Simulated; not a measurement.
# Where the states of a Y(100) film live

A film of Y (space group P6₃/mmc) with (100) faces, 10 atomic planes thick (a = 3.647 Å and b = 5.731 Å in the plane). Left: states weighed by their share in the top layers of the slab and the vacuum above. Right: by their share in a slice in the middle. Taken from a PBEsol calculation by the program (a plane-wave cutoff of 420 eV and 10 × 8 × 1 k-points). Zero is the Fermi level.

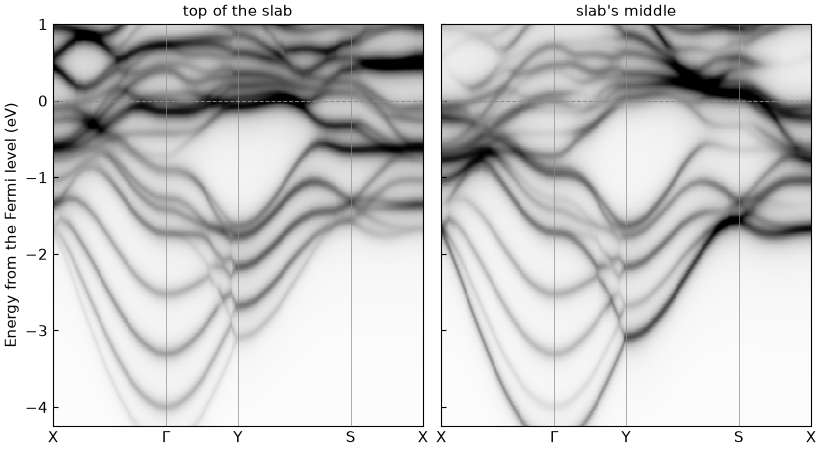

The most surface-bound level at the labelled points is the one at 0.45 eV at X, with 97 % of its weight in the two outer regions.

```
point  energy (eV)  weight in the two outer regions (%)  weight in the middle region (%)
    X         0.45                                   97                                0
    X        −0.62                                   89                                0
    Γ        −0.16                                   90                                4
    Γ         0.72                                   86                                3
```

That is how surface states and resonances show up in a slab. With only 10 planes, though, a film level with a node in the middle can look much the same. For comparison, half of all levels shown have more than 45 % of their weight in the outer regions and more than 27 % in the middle one. In a film of 10 planes other surface states can reach the middle too and so miss this list.

For this picture levels are drawn 140 meV wide (full width at half height), and joined by number between the computed points, so a crossing can look like a narrow gap; dark means much weight. Each panel has its own colour scale. Spin–orbit coupling is left out.

Cost of the run (SCF, states at listed k-points, fields at the nuclei and DOS, PBEsol, Y, 10 atoms, k-mesh 10×8×1, cutoff 420 eV): 59 s of wall time on 4 threads of Arm Neoverse V1, shared host.
